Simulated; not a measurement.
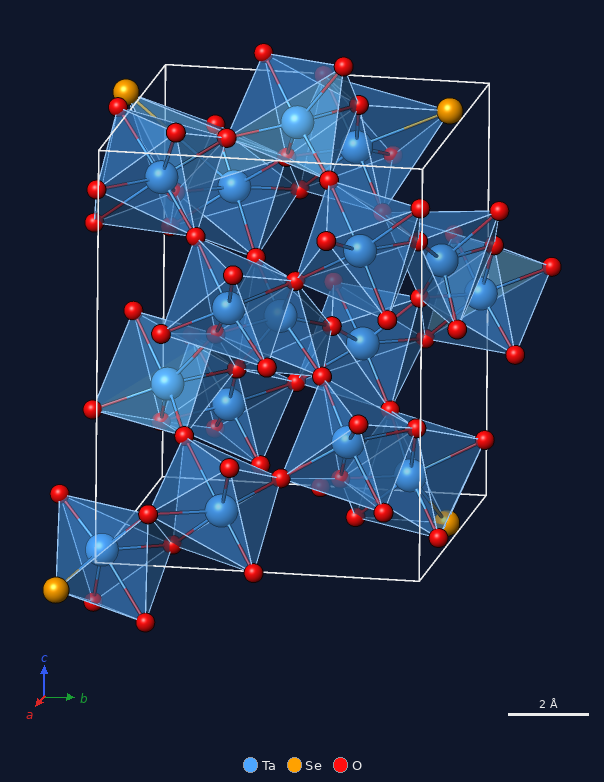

**Figure 1.** The input geometry (polyhedral view of the cell of the calculation, seen slightly off an axis; polyhedra are completed across the faces of the cell).

**Single-point calculation of Ta₁₆SeO₃₉ (part 1 of 3)**

System: Ta₁₆SeO₃₉ (defect cell, 56 atoms in the cell).
Method: DFT PBE, scalar-relativistic, plane waves, PAW, spin-polarised.

The structure derives from an entry of the Crystallography Open Database.

**The program's output**
```
Engine: dft, x86_64-unknown-linux-gnu
Pseudopotentials: kind: paw
Pseudopotential: Ta, paw, valence charge 13, recommended cutoff 420 eV (normal), Ta.paw
Pseudopotential: Se, paw, valence charge 16, recommended cutoff 420 eV (normal), Se.paw
Pseudopotential: O, paw, valence charge 6, recommended cutoff 420 eV (normal), O.paw
Functional definition: PBE
  parameter kappa = 0.804
  parameter beta = 0.06672455060314922
  exchange = pbe_x(kappa = kappa, mu = beta*pi^2/3)
  correlation = pbe_c(beta = beta)
Crystal: 56 atoms, lattice volume = 712.681 Å³
Basis set: ecut = 420 eV, 13935 PW (Γ), exchange–correlation on 120×120×144 points (8 copies of the dense FFT grid, shifted against one another)
Bands: 286, of which v1, the nominal top of the filled ones, is band 229 counted from 1 (228 counted from 0)
Symmetry: 1 space group operations
Space group: P1 (ITA 1), of the structure as read, at distance tolerance 8.9e-5 Å
Magnetic group: BNS 1.1 (UNI 1), of the structure as read, at distance tolerance 8.9e-5 Å
k-points: 4
Non-local potential: Ta, projectors of the file, l = 0: 3, l = 1: 2, l = 2: 2, l = 3: 1
Non-local potential: Se, projectors of the file, l = 0: 2, l = 1: 2, l = 2: 3, l = 3: 1
Non-local potential: O, projectors of the file, l = 0: 2, l = 1: 2, l = 2: 1
PAW form: soft (Blöchl's): semilocal exchange-correlation on the pseudo side does not see the compensation charge
PAW one-centre angular grid: Ta, 590 points (default); XC on 64 Gauss nodes
PAW one-centre angular grid: Se, 590 points (default); XC on 64 Gauss nodes
PAW one-centre angular grid: O, 110 points (default); XC on 64 Gauss nodes
Initial density: superposition of atomic densities (chi_scale 0.1, normalization cell, long waves kept (reshape's long-wave potential 0.09 eV rms))
Starting moments: Σ|m| = 1 μB on 5 of 56 sites
Initial wavefunctions: pseudopotential atomic-orbital guess
Functional: x = pbe(κ = 0.804, μ = 0.2195149727645171), c = pbe(β = 0.06672455060314922)
SCF iter   1: F=—  HF=-186573.506073 eV  |F-HF|=—  |Δ(HF+E_count)|=         —  Δρ=3.74e-2 (↑3.72e-2 ↓3.74e-2)  dr2=3.66e1  dr2_m=5.41e-2  M=0.000 μB ∫|m|=0.103 μB  β_m=0.30  ethr=3.10e-3  ⟨swp⟩=6.0  Hψ=8003  notcnv=0  defer=159
Mixer restart at iter 1: flushing history
preconditioner: auto → Resta (q_TF=auto, 2.534 Å⁻¹)  ε∞=5.4  [insulator: Δε(μ)=0.995 eV  Ē_g=11.796 eV  σ=0.050 eV  W_gap=1.00  n_scr=192 (ndim 8)  ℏωp=24.9 eV  f_vac=0.019  D(μ)=0.00/eV (n_scr^D=0)  ε∞_Penn≈5.4]
spin=Collinear: Resta preconditioning applied to the charge; magnetization (m = ρ↑ − ρ↓) channel mixes plain (no charge-response kernel on spin).
SCF iter   2: F=—  HF=-186568.324261 eV  |F-HF|=—  |Δ(HF+E_count)|=    5.18e0  Δρ=2.30e-2 (↑2.26e-2 ↓2.30e-2)  dr2=1.23e1  dr2_m=2.76e-2  M=0.000 μB ∫|m|=0.083 μB  β_m=0.46  ethr=3.10e-3  ⟨swp⟩=2.0  Hψ=3552  notcnv=0  defer=402
SCF iter   3: F=—  HF=-186568.214387 eV  |F-HF|=—  |Δ(HF+E_count)|=   1.10e-1  Δρ=1.02e-2 (↑9.93e-3 ↓1.02e-2)  dr2=2.56e0  dr2_m=3.93e-3  M=0.000 μB ∫|m|=0.041 μB  β_m=0.61  ethr=2.68e-3  ⟨swp⟩=3.0  Hψ=3622  notcnv=0  defer=402
SCF iter   4: F=—  HF=-186568.574253 eV  |F-HF|=—  |Δ(HF+E_count)|=   3.60e-1  Δρ=3.03e-3 (↑3.03e-3 ↓3.00e-3)  dr2=2.78e-1  dr2_m=4.06e-5  M=0.000 μB ∫|m|=0.008 μB  β_m=0.66  ethr=5.60e-4  ⟨swp⟩=2.0  Hψ=3766  notcnv=0  defer=406
SCF iter   5: F=—  HF=-186568.628374 eV  |F-HF|=—  |Δ(HF+E_count)|=   5.41e-2  Δρ=1.67e-3 (↑1.67e-3 ↓1.67e-3)  dr2=9.18e-2  dr2_m=1.67e-5  M=0.000 μB ∫|m|=0.003 μB  β_m=0.70  ethr=6.06e-5  ⟨swp⟩=2.0  Hψ=3406  notcnv=0  defer=406
SCF iter   6: F=—  HF=-186568.651963 eV  |F-HF|=—  |Δ(HF+E_count)|=   2.36e-2  Δρ=6.45e-4 (↑6.45e-4 ↓6.43e-4)  dr2=1.28e-2  dr2_m=6.72e-7  M=0.000 μB ∫|m|=0.001 μB  β_m=0.70  ethr=2.00e-5  ⟨swp⟩=2.0  Hψ=3360  notcnv=0  defer=406
SCF iter   7: F=—  HF=-186568.658242 eV  |F-HF|=—  |Δ(HF+E_count)|=   6.28e-3  Δρ=3.53e-4 (↑3.53e-4 ↓3.53e-4)  dr2=4.10e-3  dr2_m=1.11e-7  M=0.000 μB ∫|m|=0.000 μB  β_m=0.73  ethr=2.79e-6  ⟨swp⟩=2.0  Hψ=3692  notcnv=0  defer=406
SCF iter   8: F=—  HF=-186568.661069 eV  |F-HF|=—  |Δ(HF+E_count)|=   2.83e-3  Δρ=1.44e-4 (↑1.43e-4 ↓1.44e-4)  dr2=8.46e-4  dr2_m=2.75e-8  M=0.000 μB ∫|m|=0.000 μB  β_m=0.82  ethr=8.95e-7  ⟨swp⟩=2.0  Hψ=3304  notcnv=0  defer=406
SCF iter   9: F=—  HF=-186568.661730 eV  |F-HF|=—  |Δ(HF+E_count)|=   6.62e-4  Δρ=9.73e-5 (↑9.73e-5 ↓9.70e-5)  dr2=2.52e-4  dr2_m=2.15e-9  M=0.000 μB ∫|m|=0.000 μB  β_m=0.73  ethr=1.85e-7  ⟨swp⟩=2.0  Hψ=3550  notcnv=0  defer=406
SCF iter  10: F=—  HF=-186568.661785 eV  |F-HF|=—  |Δ(HF+E_count)|=   5.45e-5  Δρ=3.44e-5 (↑3.44e-5 ↓3.43e-5)  dr2=3.38e-5  dr2_m=5.92e-10  M=0.000 μB ∫|m|=0.000 μB  β_m=0.75  ethr=5.50e-8  ⟨swp⟩=2.0  Hψ=3437  notcnv=0  defer=406
SCF iter  11: F=—  HF=-186568.661809 eV  |F-HF|=—  |Δ(HF+E_count)|=   2.36e-5  Δρ=1.87e-5 (↑1.87e-5 ↓1.87e-5)  dr2=1.09e-5  dr2_m=2.65e-10  M=0.000 μB ∫|m|=0.000 μB  β_m=0.77  ethr=7.37e-9  ⟨swp⟩=2.0  Hψ=3550  notcnv=0  defer=406
SCF iter  12: F=—  HF=-186568.661816 eV  |F-HF|=—  |Δ(HF+E_count)|=   7.76e-6  Δρ=9.12e-6 (↑9.08e-6 ↓9.12e-6)  dr2=2.39e-6  dr2_m=6.34e-11  M=0.000 μB ∫|m|=0.000 μB  β_m=0.76  ethr=2.37e-9  ⟨swp⟩=2.0  Hψ=3352  notcnv=0  defer=406
SCF iter  13: F=—  HF=-186568.661817 eV  |F-HF|=—  |Δ(HF+E_count)|=   8.20e-7  Δρ=4.06e-6 (↑4.06e-6 ↓4.03e-6)  dr2=5.35e-7  dr2_m=1.24e-11  M=0.000 μB ∫|m|=0.000 μB  β_m=0.75  ethr=5.22e-10  ⟨swp⟩=2.0  Hψ=3556  notcnv=0  defer=406
SCF iter  14: F=—  HF=-186568.661817 eV  |F-HF|=—  |Δ(HF+E_count)|=   2.23e-7  Δρ=1.76e-6 (↑1.76e-6 ↓1.76e-6)  dr2=1.20e-7  dr2_m=2.41e-12  M=0.000 μB ∫|m|=0.000 μB  β_m=0.83  ethr=1.17e-10  ⟨swp⟩=2.0  Hψ=3440  notcnv=0  defer=406
SCF iter  15: F=-186568.661817 eV  HF=-186568.661817 eV  |F-HF|=4.55e-8  |Δ(HF+E_count)|=   6.37e-8  Δρ=1.69e-6 (↑1.69e-6 ↓1.69e-6)  dr2=7.99e-8  dr2_m=2.32e-13  M=0.000 μB ∫|m|=0.000 μB  ethr=2.18e-11  ⟨swp⟩=12.0  Hψ=9283  notcnv=0
SCF 1 converged in 15 iterations: F = -186568.661817 eV  dr2 = 7.99e-8
  greatest PAW one-centre occupation: 1.000 electrons in one spin orbital (limit 2), on the Se atom at site 16 (counted from 0), in its partial waves of l = 2
```

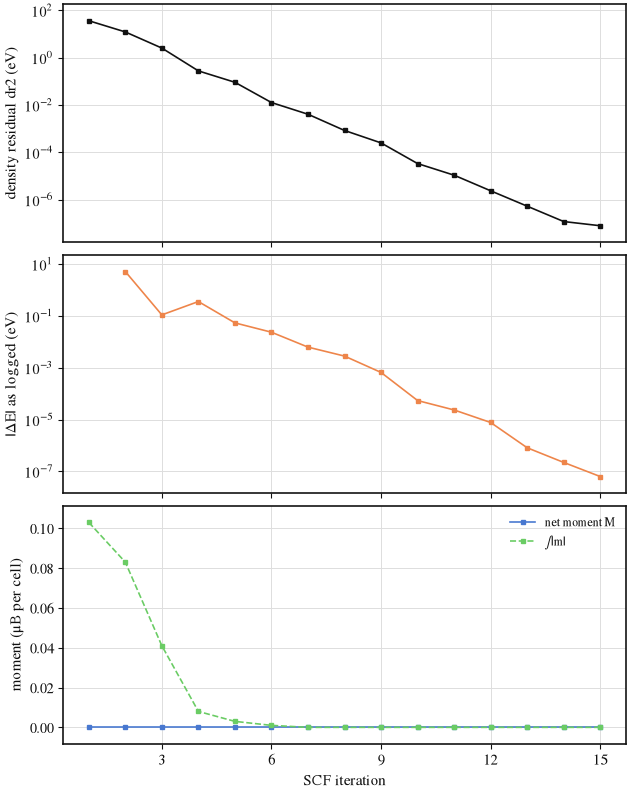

**Figure 2.** Convergence of the self-consistent field: density residual dr2, size of the energy change and magnetic moment against the SCF iteration. The residual falls at every step. The net moment stays at 0.0 μB per cell, and ∫|m| falls to zero.

```
WARN: the starting moments were not kept: the SCF closed with an absolute magnetisation of 1.1e-6 μB, where they sum to 1 μB in size (5 sites). That is at most 0.1 of that sum. Measured as dr2_m measures the in/out step, that magnetisation stands 6.1e-14 eV from none, at or under the dr2_threshold of 1.0e-7 eV: it is no larger than a step whose dr2_m would equal this threshold. The system may hold no moment; this SCF shows only that its start led to no more than that. To try another start: raise the starting moments (crystal.atoms[].spin, magnetization.per_species, magnetization.initial_magnetization, or on a non-collinear deck that types none of these the spinor_matrix: blocks that start its atoms; where the total moment is fixed, keep their sum and leave initial_magnetization as it is; typed ones take the place of any that the run laid by itself, positive ones on a crystal's lanthanoids without a Hubbard term where scf.initial_density.shell_occupations: [] is typed) or, if the notice of its spin-set hold's release reads "site moments contracting" or "site moments show no strong build", lengthen the hold (scf.mixing.spin_hold: { on: { confirm: 4 } }). Each may lead to a state that holds a moment. A second SCF, from the converged charge density, with the starting moments and any scf.initial_density.shell_occupations laid on it anew, would have followed, and was not run: the deck does not ask for one (magnetization.retry_lost_moments is false, the default). To let it run, set magnetization.retry_lost_moments: true and run the deck again, where that key's refused combinations let it; where memory then withholds it, that run's warning says so.
SCF converged after 15 iterations
Magnetization: 0.0000 μB (229.0000 up, 229.0000 down)
Absolute magnetization: 0.0000 μB (∫|ρ↑−ρ↓|, with the PAW one-centre terms)
Spin contamination: 0.0000 ħ² per cell (⟨S²⟩ above its minimum at these occupations)
Per-site moments (μB) at R_I (Å): [(-2.5342537197379312e-8, 0.7752645242861603), (-1.0165372540407857e-8, 0.7610081682071654), (-6.927828192087974e-9, 0.7686153902567037), (-3.7405339020899675e-9, 0.7505365132952302), (-2.4028420894193014e-9, 0.7663536260480692), (-6.680602113237653e-9, 0.7788050029064316), (-8.133525718568749e-9, 0.7690622262691662), (-1.5784056550752028e-8, 0.7874051756000946), (-1.8677807047910743e-8, 0.7477701504846669), (-4.20189895746089e-10, 0.7690988149454968), (-5.945789953463518e-9, 0.7580918912731831), (-2.737306490235128e-9, 0.7535382633812651), (-6.938142614754749e-10, 0.7557078746205921), (-4.987397732110393e-10, 0.771436151900395), (-7.405727222247598e-9, 0.7389439139622144), (-6.849555749791181e-9, 0.7693583003460266), (2.9743416535518582e-8, 1.0053771878187656), (5.233667745248245e-9, 0.7690988149454968), (7.740909826098136e-9, 0.7681999671919042), (1.4201716270607154e-8, 0.8296347666666141), (9.032490287442023e-10, 0.8195263729555572), (6.746254270926841e-10, 0.8222398295454868), (5.4610084077957515e-9, 0.8352941734332285), (2.4150190497516533e-8, 0.7693583003460266), (-2.416304297295273e-8, 0.8308502564384008), (1.5267419055355477e-8, 0.8089254123351634), (2.509326312043483e-9, 0.8480745292694918), (1.5607144747875103e-8, 0.8223211776640309), (2.9470987484821024e-9, 0.7663536260480692), (2.70854288158258e-9, 0.7686153902567037), (4.507541244340336e-9, 0.8028170002726054), (1.4261863515440147e-8, 0.8227942719765486), (3.3060537543840775e-8, 0.781650361806601), (3.3017732479789216e-9, 0.7505365132952302), (2.3914299411456907e-9, 0.7826952298649063), (3.092633730725502e-9, 0.7788050029064316), (2.5260690041448782e-9, 0.7690622262691662), (5.877832699332209e-8, 0.7874051756000946), (9.233881057383186e-8, 0.7752645242861603), (3.2136416874973895e-8, 0.7610081682071654), (1.2568120158003e-8, 0.7993900287672365), (1.5136920505237196e-8, 0.8271066682766683), (1.2553955229397264e-9, 0.8143374530152425), (1.547557590684238e-9, 0.8094807016207299), (3.2019521529413217e-10, 0.8250460851072818), (2.3299419922716897e-9, 0.8213117153736328), (1.1695058388730746e-8, 0.802467050167126), (2.2144098517829467e-8, 0.7867882983022494), (6.509008688453322e-8, 0.7477701504846669), (1.3995063856146938e-9, 0.7535382633812651), (2.1191944847598823e-9, 0.7580918912731831), (2.6267719668063644e-11, 0.771436151900395), (1.4566135227550623e-10, 0.7557078746205921), (1.7441695458956008e-9, 0.7893352089108041), (2.217669269560608e-8, 0.7389439139622144), (3.5439410346083033e-10, 0.7700045226408778)]
Free energy (F): -186568.661817 eV
Harris-Foulkes:  -186568.661817 eV  (|F-HF|=4.55e-8)
Internal energy: -186568.661817 eV  (E = F + TS)
E sigma→0 (E₀):  -186568.661817 eV
Fermi energy:    10.531657 eV
--- Per-component energies (eV) ---
  E_band       = -4036.004103
  E_kinetic    = 12782.943554
  E_local      = -32302.984788  (includes V_loc(G=0)·N_el)
  E_nonlocal   = 1510.423522
  E_hartree    = 11989.973659
  E_xc         = -6462.817333
  E_vxc        = -7014.300532  (∫ρ·V_xc dr)
  E_paw        = -142432.515444  (= ΣΔE_a)
  E_vpaw       = -2992.136295  (= ΣTr[D̂ρ^β])
  E_aug_tail   = 0.098634  (compensation charges beyond the density's cutoff)
  E_ewald      = -31653.783621
  E_smearing   = -0.000000  (= −TS)
  E_closure    = -0.000000  (closes the sum)
  Σ components = -186568.661817   (vs F -186568.661817, Δ=0.00e0)
```

Cost: the run behind this (56 atoms in its input) took 78 s of wall time on 8 threads of Intel Xeon 6975P-C (Granite Rapids), with a peak memory of 5.9 GiB. Command: `dft run input.yaml --threads 8 --pin off --max-ram 16384MiB --backend cpu --events-out ev --progress --plain --runs-dir out`. The host was shared, so the time is rough. The program was a development build.
